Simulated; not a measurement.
**Run report: HBr, single-point calculation**

System: HBr.
Method: RKS wB97M-V/def2-TZVPPD.

The input adds 2 ghost centres (basis functions without nuclei or electrons, not drawn) at the places of a partner molecule, so the energy is that in the basis of the pair. The geometry: rigid move from PBE0-D4/def2-TZVP.

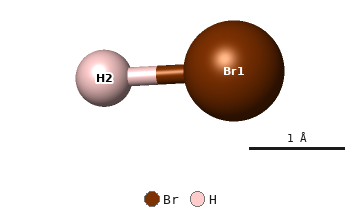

Fig. 1: The structure (ball-and-stick view, seen at an oblique angle; atoms are numbered from 1 in the order of the input). Bond lengths as drawn: Br–H 1.42 Å.

Input file:
```yaml
crystal:
  periodic: [false, false, false]
  atoms:
    - {symbol: Br, position_ang: [0.833523, 0.368667, -2.046571]}
    - {symbol: H, position_ang: [1.825382, 1.001003, -1.247773]}
basis:
  gaussian:
    orbitals: "def2-TZVPPD.json"
    ghost_atoms:
      - {symbol: Br, position_ang: [-1.968067, -0.995347, 2.746934]}
      - {symbol: Br, position_ang: [-0.885549, -0.474676, 0.788783]}
hamiltonian: {xc: {name: wB97M-V}}
```

Launch command:
```bash
dft run in.yaml --threads 4 --pin off --events-out ev --progress --plain --max-ram 9574MiB
```

The program's output:
```
Functional definition: wB97M-V
  name "wB97M-V"
  cite "Mardirossian & Head-Gordon, J. Chem. Phys. 144, 214110 (2016) doi:10.1063/1.4952647"
  cite "Becke, J. Chem. Phys. 107, 8554 (1997) doi:10.1063/1.475007"
  cite "Vydrov & Van Voorhis, J. Chem. Phys. 133, 244103 (2010) doi:10.1063/1.3521275"
  # Of w^i u^j: cxij and so on, Table III.
  parameter omega = 0.3/bohr
  parameter cx = 0.15
  parameter cx01 = 1.007
  parameter cx10 = 0.259
  parameter css00 = 0.443
  parameter css04 = -1.437
  parameter css10 = -4.535
  parameter css20 = -3.390
  parameter css43 = 4.278
  parameter cos00 = 1.000
  parameter cos10 = 1.358
  parameter cos20 = 2.924
  parameter cos21 = -8.812
  parameter cos60 = -1.390
  parameter cos61 = 9.142
  parameter b = 6.0
  parameter c = 0.01
  gx(w, u) = 1 - cx + cx01*u + cx10*w
  gss(w, u) = css00 + css04*u^4 + css10*w + css20*w^2 + css43*w^4*u^3
  gos(w, u) = cos00 + cos10*w + (cos20 + cos21*u)*w^2 + (cos60 + cos61*u)*w^6
  exchange = spin_sum(e_x_unif_sr(omega)*gx(b97_w, b97_u_x)) + cx*exact_x_sr(omega) + exact_x_lr(omega)
  correlation = spin_sum(e_c_pw_mod_same_spin*gss(b97_w, b97_u_same))
      + integral(e_c_pw_mod_opposite_spin*gos(b97_w_opposite, b97_u_opposite)) + vv10(b, c)
1336 factors; their error is unknown
223 factors; integrals over basis functions are off by at most 6.9e-5 eV
mean field evaluation 1: about -70058.2653 eV, gradient 8.3e0 eV
mean field evaluation 2: about -70058.4650 eV, gradient 4.2e0 eV
mean field evaluation 4: about -70058.5130 eV, gradient 3.2e-1 eV
mean field evaluation 8: about -70058.7025 eV, gradient 3.0e-2 eV
mean field -70058.70248890 eV, -2574.6098289729 hartree, gradient 1.8e-5 eV, S^2 0.000000; 0 other end points of the search recorded, 0 dependent functions left out
reference -70058.70254726 eV, -2574.6098311175 hartree; 18, 18 occupied and 170, 170 virtual orbitals, 1336 factors
Total energy: -70058.70254726 eV, -2574.6098311175 hartree
```

Key numbers:

| quantity | value |
| --- | --- |
| outcome | converged |
| total energy | −70058.7025 eV |
| SCF solution under orbital rotations | stable |
| hardware | 4 threads of Arm Neoverse V1, 23 GiB of memory available, shared host |
| wall time | 5.5 s (CPU time 20 s) |
| peak memory | 0.45 GiB |
